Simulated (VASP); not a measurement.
# Which axis? Three views of NiSi

NiSi in the orthorhombic space group Pnma, a = 5.077 Å, b = 3.355 Å and c = 5.553 Å. Cell and atoms were relaxed with r²SCAN with rVV10 dispersion in VASP.

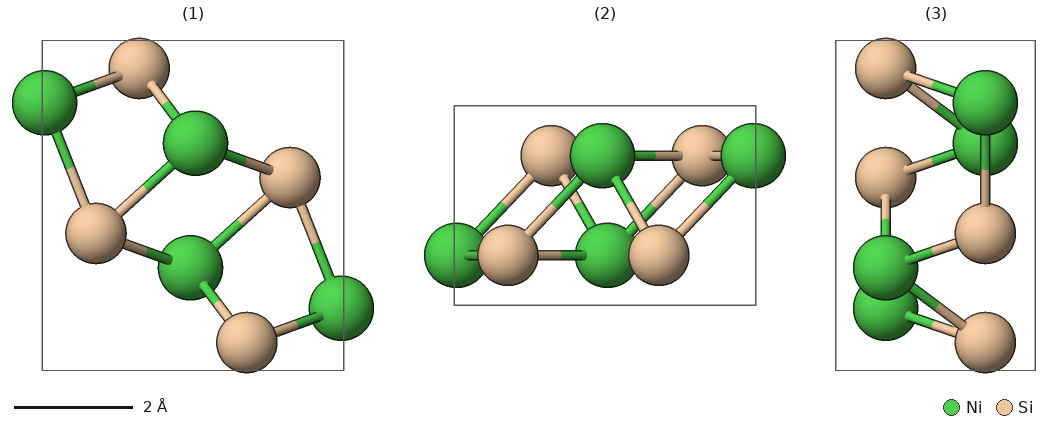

## Read from the plot

1. Panel (1) looks down which axis?
2. Panel (2) looks down which axis?
3. Panel (3) looks down which axis?

## Answers

1. Down b: its outline is spanned by a and c (5.08 by 5.55 Å), which the scale bar confirms.
2. Down c: its outline is spanned by a and b (5.08 by 3.35 Å), which the scale bar confirms.
3. Down a: its outline is spanned by b and c (3.35 by 5.55 Å), which the scale bar confirms.

Measured cost: 18 min on 8 MPI ranks of Intel Xeon 6975P-C (Granite Rapids), shared host (VASP, cell relaxation, r2SCAN+rVV10, spin-polarised, SiNi, 8 atoms, k-mesh 5×7×4, cutoff 520 eV).
